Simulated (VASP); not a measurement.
# Which axis? Three views of Ta₂CoO₆

Ta₂CoO₆ (space group P4₂/mnm, No. 136); a = 4.701 Å and c = 9.013 Å. Cell and atoms were relaxed with LDA+U in VASP.

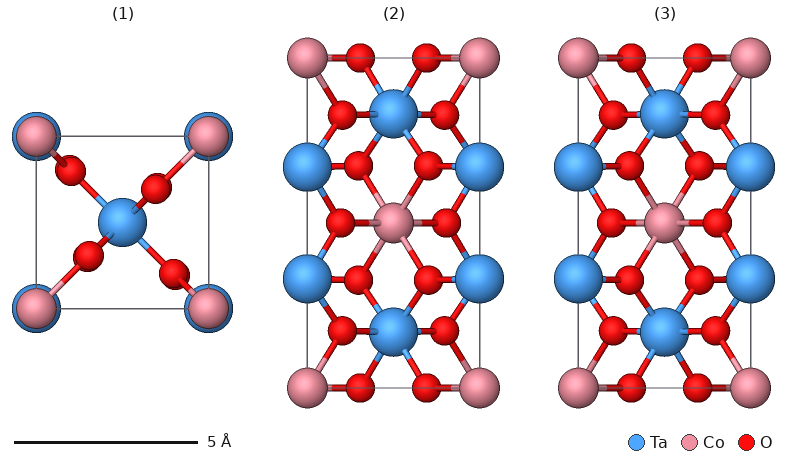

## Read from the plot

1. Which panel looks down c?

## Answers

1. Panel (1). Down c the outline of a tetragonal cell is a square, 4.70 Å on a side. The other two show rectangles of 4.70 by 9.01 Å.

Atoms that lie behind one another merge in such a view: the 33 balls drawn show at 25 places down a, 25 places down b and 12 places down c.

The relaxed cell's volume is 3.2 % smaller than the measured one.

Run time: 3 min on 8 MPI ranks of Intel Xeon Platinum 8259CL at 2.50GHz (Skylake/Cascade Lake), shared host (VASP, cell relaxation, LDA+U, spin-polarised, Ta2CoO6, 18 atoms, k-mesh 5×5×3, cutoff 520 eV).
